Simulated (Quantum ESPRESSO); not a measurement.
# Workfunction calculation, with input and output: Pd12SO2 (part 1 of 3)

- system: Pd12SO2 (slab, 15 atoms in the cell)
- method: Kohn-Sham DFT of a periodic cell, LDA, JTH 2.0 LDA, no spin polarisation (Quantum ESPRESSO 7.5)

The structure derives from an entry of the Crystallography Open Database.

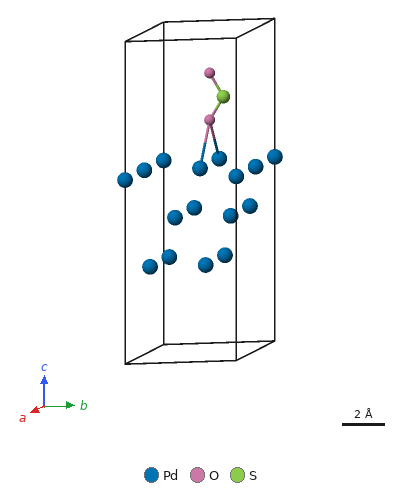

*The structure as given in the input (ball-and-stick view of the cell of the calculation, with the vacuum cut short, seen slightly off an axis).*

**Input file**
```
&CONTROL
  calculation = 'scf'
  prefix = 'pwscf'
  outdir = './tmp'
  pseudo_dir = './pseudo'
  tprnfor = .true.
  disk_io = 'low'
  tefield = .true.
  dipfield = .true.
/
&SYSTEM
  ibrav = 0
  celldm(1) = 8
  nat = 15
  ntyp = 3
  ecutwfc = 45
  ecutrho = 270
  nbnd = 145
  occupations = 'smearing'
  smearing = 'mv'
  degauss = 0.00734986
  edir = 3
  emaxpos = 0.9831
  eopreg = 0.0403
  eamp = 0
/
&ELECTRONS
  conv_thr = 1.5d-08
  electron_maxstep = 150
  mixing_beta = 0.3
  mixing_mode = 'local-TF'
  tqr = .true.
/
ATOMIC_SPECIES
Pd   106.4200 Pd.LDA_PW-JTH.UPF
O     15.9990 O.LDA_PW-JTH.UPF
S     32.0600 S.LDA_PW-JTH.UPF
CELL_PARAMETERS alat
  1.2994247960744   0.0000000000000   0.0000000000000
 -0.6497123980372   1.1253348837079  -0.0000000000000
  0.0000000000000   0.0000000000000   5.8634077684086
ATOMIC_POSITIONS crystal
Pd     0.3333333333    0.1666666667    0.3222914386
Pd     0.3333333333    0.6666666667    0.3222914386
Pd     0.8333333333    0.1666666667    0.3222914386
Pd     0.8333333333    0.6666666667    0.3222914386
Pd     0.6666666667    0.3333333333    0.4127657792
Pd     0.6666666667    0.8333333333    0.4127657792
Pd     0.1666666667    0.3333333333    0.4127657792
Pd     0.1666666667    0.8333333333    0.4127657792
Pd     0.0000000000    0.5000000000    0.5032401198
Pd     0.0000000000    0.0000000000    0.5032401198
Pd     0.5000000000    0.5000000000    0.5032401198
Pd     0.5000000000    0.0000000000    0.5032401198
O      0.2500000000    0.5000000000    0.6841543902
S      0.2874183790    0.6366382670    0.6372086135
O      0.2500000000    0.5000000000    0.5902588082
K_POINTS automatic
3 3 1 0 0 0
```

**File pp_density.in**
```
&INPUTPP
  prefix = 'pwscf'
  outdir = './tmp'
  filplot = 'density.dat'
  plot_num = 0
/
&PLOT
  nfile = 1
  filepp(1) = 'density.dat'
  iflag = 3
  output_format = 6
  fileout = 'density.cube'
/
```

**File pp_potential.in**
```
&INPUTPP
  prefix = 'pwscf'
  outdir = './tmp'
  filplot = 'potential.dat'
  plot_num = 11
/
&PLOT
  nfile = 1
  filepp(1) = 'potential.dat'
  iflag = 3
  output_format = 6
  fileout = 'potential.cube'
/
```

Run as:
```bash
OMP_NUM_THREADS=1 mpirun -n 4 pw.x -in pw.in > pw.out
OMP_NUM_THREADS=1 mpirun -n 1 pp.x -in pp_density.in > pp_density.out
OMP_NUM_THREADS=1 mpirun -n 1 pp.x -in pp_potential.in > pp_potential.out
```

**The program's output**
```
This program is part of the open-source Quantum ESPRESSO suite
     for quantum simulation of materials; please cite
         "P. Giannozzi et al., J. Phys.:Condens. Matter 21 395502 (2009);
         "P. Giannozzi et al., J. Phys.:Condens. Matter 29 465901 (2017);
         "P. Giannozzi et al., J. Chem. Phys. 152 154105 (2020);
          URL
     in publications or presentations arising from this work. More details at

     Presently no symmetry can be used with electric field

     file Pd.LDA_PW-JTH.UPF: wavefunction(s)  4S 5S 4P 0P 4D 0D renormalized
     file O.LDA_PW-JTH.UPF: wavefunction(s)  0S 2P 0P renormalized
     file S.LDA_PW-JTH.UPF: wavefunction(s)  3S 0S 3P 0P renormalized

     Subspace diagonalization in iterative solution of the eigenvalue problem:
     a serial algorithm will be used

     --------------------
     sticks:   dense  smooth     PW     G-vecs:    dense   smooth      PW
     Min         504     336     94                82160    44788    6655
     Max         505     337     95                82171    44805    6663
     Sum        2017    1345    379               328661   179181   26633

     Using Slab Decomposition

     bravais-lattice index     =            0
     lattice parameter (alat)  =       8.0000  a.u.
     unit-cell volume          =    4389.8835 (a.u.)^3
     number of atoms/cell      =           15
     number of atomic types    =            3
     number of electrons       =       234.00
     number of Kohn-Sham states=          145
     kinetic-energy cutoff     =      45.0000  Ry
     charge density cutoff     =     270.0000  Ry
     scf convergence threshold =      1.5E-08
     mixing beta               =       0.3000
     number of iterations used =            8  local-TF  mixing
     Exchange-correlation= SLA PW NOGX NOGC
                           (   1   4   0   0   0   0   0)

     celldm(1)=   8.000000  celldm(2)=   0.000000  celldm(3)=   0.000000
     celldm(4)=   0.000000  celldm(5)=   0.000000  celldm(6)=   0.000000

     crystal axes: (cart. coord. in units of alat)
               a(1) = (   1.299425   0.000000   0.000000 )
               a(2) = (  -0.649712   1.125335  -0.000000 )
               a(3) = (   0.000000   0.000000   5.863408 )

     reciprocal axes: (cart. coord. in units 2 pi/alat)
               b(1) = (  0.769571  0.444312 -0.000000 )
               b(2) = (  0.000000  0.888624  0.000000 )
               b(3) = ( -0.000000  0.000000  0.170549 )

     PseudoPot. # 1 for Pd read from file:
     Pd.LDA_PW-JTH.UPF
     Pseudo is Projector augmented-wave + core cor, Zval = 18.0
     Generated using ATOMPAW code
     Shape of augmentation charge: SINC**2
     Using radial grid of 1083 points,  6 beta functions with:
                l(1) =   0
                l(2) =   0
                l(3) =   1
                l(4) =   1
                l(5) =   2
                l(6) =   2
     Q(r) pseudized with 0 coefficients

     PseudoPot. # 2 for O  read from file:
     O.LDA_PW-JTH.UPF
     Pseudo is Projector augmented-wave + core cor, Zval =  6.0
     Generated using ATOMPAW code
     Shape of augmentation charge: SINC**2
     Using radial grid of  943 points,  4 beta functions with:
                l(1) =   0
                l(2) =   0
                l(3) =   1
                l(4) =   1
     Q(r) pseudized with 0 coefficients

     PseudoPot. # 3 for S  read from file:
     S.LDA_PW-JTH.UPF
     Pseudo is Projector augmented-wave + core cor, Zval =  6.0
     Generated using ATOMPAW code
     Shape of augmentation charge: SINC**2
     Using radial grid of  999 points,  4 beta functions with:
                l(1) =   0
                l(2) =   0
                l(3) =   1
                l(4) =   1
     Q(r) pseudized with 0 coefficients

     atomic species   valence    mass     pseudopotential
     Pd               18.00   106.42000     Pd( 1.00)
     O                 6.00    15.99900     O ( 1.00)
     S                 6.00    32.06000     S ( 1.00)

     No symmetry found

   Cartesian axes

     site n.     atom                  positions (alat units)
         1        Pd     tau(   1) = (   0.3248562   0.1875558   1.8897261  )
         2        Pd     tau(   2) = (  -0.0000000   0.7502233   1.8897261  )
         3        Pd     tau(   3) = (   0.9745686   0.1875558   1.8897261  )
         4        Pd     tau(   4) = (   0.6497124   0.7502233   1.8897261  )
         5        Pd     tau(   5) = (   0.6497124   0.3751116   2.4202141  )
         6        Pd     tau(   6) = (   0.3248562   0.9377791   2.4202141  )
         7        Pd     tau(   7) = (   0.0000000   0.3751116   2.4202141  )
         8        Pd     tau(   8) = (  -0.3248562   0.9377791   2.4202141  )
         9        Pd     tau(   9) = (  -0.3248562   0.5626674   2.9507020  )
        10        Pd     tau(  10) = (   0.0000000   0.0000000   2.9507020  )
        11        Pd     tau(  11) = (   0.3248562   0.5626674   2.9507020  )
        12        Pd     tau(  12) = (   0.6497124   0.0000000   2.9507020  )
        13        O      tau(  13) = (   0.0000000   0.5626674   4.0114762  )
        14        S      tau(  14) = (  -0.0401532   0.7164313   3.7362139  )
        15        O      tau(  15) = (   0.0000000   0.5626674   3.4609281  )

     number of k points=     5  Marzari-Vanderbilt smearing, width (Ry)=  0.0073
                       cart. coord. in units 2pi/alat
        k(    1) = (   0.0000000   0.0000000   0.0000000), wk =   0.2222222
        k(    2) = (   0.0000000   0.2962081   0.0000000), wk =   0.4444444
        k(    3) = (   0.2565238   0.1481041   0.0000000), wk =   0.4444444
        k(    4) = (   0.2565238   0.4443122   0.0000000), wk =   0.4444444
        k(    5) = (   0.2565238  -0.1481041   0.0000000), wk =   0.4444444

     Dense  grid:   328661 G-vectors     FFT dimensions: (  60,  60, 250)

     Smooth grid:   179181 G-vectors     FFT dimensions: (  45,  45, 216)
     Real space treatment of Q(r)

     Check: negative core charge=   -0.000008

     Initializing real-space augmentation for DENSE grid
     Message from routine real_space_q:
     integrated real space q too different from target q
     Largest difference:   0.000710 for atom type # 2

     Initial potential from superposition of free atoms

     starting charge     233.9952, renormalised to     234.0000

     negative rho (up, down):  4.310E-02 0.000E+00

     Adding external electric field

     Computed dipole along edir(3) :
        Dipole               -0.0035 Ry au,         -0.0090 Debye
        Dipole field         -0.0000 Ry au,

        Potential amp.        0.0009 Ry
        Total length         45.0169 bohr

     Starting wfcs are  240 randomized atomic wfcs
     Checking if some PAW data can be deallocated...

     Self-consistent Calculation

     iteration #  1     ecut=    45.00 Ry     beta= 0.30
     Davidson diagonalization with overlap
     ethr =  1.00E-02,  avg # of iterations = 10.2

     Threshold (ethr) on eigenvalues was too large:
     Diagonalizing with lowered threshold

     Davidson diagonalization with overlap
     ethr =  6.07E-04,  avg # of iterations =  4.8

     negative rho (up, down):  4.243E-02 0.000E+00

     Adding external electric field

     Computed dipole along edir(3) :
        Dipole               -0.0140 Ry au,         -0.0355 Debye
        Dipole field         -0.0000 Ry au,

        Potential amp.        0.0036 Ry
        Total length         45.0169 bohr

     total energy              =   -6174.86090194 Ry
     estimated scf accuracy    <       1.47931206 Ry

     iteration #  2     ecut=    45.00 Ry     beta= 0.30
     Davidson diagonalization with overlap
     ethr =  6.32E-04,  avg # of iterations =  2.0

     negative rho (up, down):  4.379E-02 0.000E+00

     Adding external electric field

     Computed dipole along edir(3) :
        Dipole               -0.0264 Ry au,         -0.0672 Debye
        Dipole field         -0.0001 Ry au,

        Potential amp.        0.0068 Ry
        Total length         45.0169 bohr

     total energy              =   -6174.80755480 Ry
     estimated scf accuracy    <       0.79061317 Ry

     iteration #  3     ecut=    45.00 Ry     beta= 0.30
     Davidson diagonalization with overlap
     ethr =  3.38E-04,  avg # of iterations =  4.2

     negative rho (up, down):  4.681E-02 0.000E+00

     Adding external electric field

     Computed dipole along edir(3) :
        Dipole               -0.0530 Ry au,         -0.1346 Debye
        Dipole field         -0.0002 Ry au,

        Potential amp.        0.0136 Ry
        Total length         45.0169 bohr

     total energy              =   -6174.74875854 Ry
     estimated scf accuracy    <       0.43017694 Ry

     iteration #  4     ecut=    45.00 Ry     beta= 0.30
     Davidson diagonalization with overlap
     ethr =  1.84E-04,  avg # of iterations =  4.8

     negative rho (up, down):  5.000E-02 0.000E+00

     Adding external electric field

     Computed dipole along edir(3) :
        Dipole               -0.0837 Ry au,         -0.2126 Debye
        Dipole field         -0.0002 Ry au,

        Potential amp.        0.0216 Ry
        Total length         45.0169 bohr

     total energy              =   -6174.76544627 Ry
     estimated scf accuracy    <       0.16827856 Ry

     iteration #  5     ecut=    45.00 Ry     beta= 0.30
     Davidson diagonalization with overlap
     ethr =  7.19E-05,  avg # of iterations =  8.4

     negative rho (up, down):  5.278E-02 0.000E+00

     Adding external electric field

     Computed dipole along edir(3) :
        Dipole               -0.1188 Ry au,         -0.3019 Debye
        Dipole field         -0.0003 Ry au,

        Potential amp.        0.0306 Ry
        Total length         45.0169 bohr

     total energy              =   -6174.77547976 Ry
     estimated scf accuracy    <       0.12890695 Ry

     iteration #  6     ecut=    45.00 Ry     beta= 0.30
     Davidson diagonalization with overlap
     ethr =  5.51E-05,  avg # of iterations =  2.8

     negative rho (up, down):  5.427E-02 0.000E+00

     Adding external electric field

     Computed dipole along edir(3) :
        Dipole               -0.1523 Ry au,         -0.3871 Debye
        Dipole field         -0.0004 Ry au,

        Potential amp.        0.0393 Ry
        Total length         45.0169 bohr

     total energy              =   -6174.77741570 Ry
     estimated scf accuracy    <       0.06667697 Ry

     iteration #  7     ecut=    45.00 Ry     beta= 0.30
     Davidson diagonalization with overlap
     ethr =  2.85E-05,  avg # of iterations =  6.4

     negative rho (up, down):  5.451E-02 0.000E+00

     Adding external electric field

     Computed dipole along edir(3) :
        Dipole               -0.1900 Ry au,         -0.4828 Debye
        Dipole field         -0.0005 Ry au,

        Potential amp.        0.0490 Ry
        Total length         45.0169 bohr

     total energy              =   -6174.77958520 Ry
     estimated scf accuracy    <       0.07817504 Ry

     iteration #  8     ecut=    45.00 Ry     beta= 0.30
     Davidson diagonalization with overlap
     ethr =  2.85E-05,  avg # of iterations =  2.4

     negative rho (up, down):  5.373E-02 0.000E+00

     Adding external electric field

     Computed dipole along edir(3) :
        Dipole               -0.2200 Ry au,         -0.5591 Debye
        Dipole field         -0.0006 Ry au,

        Potential amp.        0.0567 Ry
        Total length         45.0169 bohr

     total energy              =   -6174.78082210 Ry
     estimated scf accuracy    <       0.05980057 Ry

     iteration #  9     ecut=    45.00 Ry     beta= 0.30
     Davidson diagonalization with overlap
     ethr =  2.56E-05,  avg # of iterations =  3.6

     negative rho (up, down):  5.138E-02 0.000E+00

     Adding external electric field

     Computed dipole along edir(3) :
        Dipole               -0.2852 Ry au,         -0.7248 Debye
        Dipole field         -0.0008 Ry au,

        Potential amp.        0.0735 Ry
        Total length         45.0169 bohr

     total energy              =   -6174.77765209 Ry
     estimated scf accuracy    <       0.04570799 Ry

     iteration # 10     ecut=    45.00 Ry     beta= 0.30
     Davidson diagonalization with overlap
     ethr =  1.95E-05,  avg # of iterations = 10.4

     negative rho (up, down):  5.299E-02 0.000E+00

     Adding external electric field

     Computed dipole along edir(3) :
        Dipole               -0.2859 Ry au,         -0.7266 Debye
        Dipole field         -0.0008 Ry au,

        Potential amp.        0.0737 Ry
        Total length         45.0169 bohr

     total energy              =   -6174.77671583 Ry
     estimated scf accuracy    <       0.01823204 Ry

     iteration # 11     ecut=    45.00 Ry     beta= 0.30
     Davidson diagonalization with overlap
     ethr =  7.79E-06,  avg # of iterations = 11.0

     negative rho (up, down):  5.468E-02 0.000E+00

     Adding external electric field

     Computed dipole along edir(3) :
        Dipole               -0.2784 Ry au,         -0.7076 Debye
        Dipole field         -0.0008 Ry au,

        Potential amp.        0.0717 Ry
        Total length         45.0169 bohr
```

Cost: the Quantum ESPRESSO run behind this needed 13 min on 4 MPI ranks of AMD EPYC (Zen 3). The host was shared with other jobs.
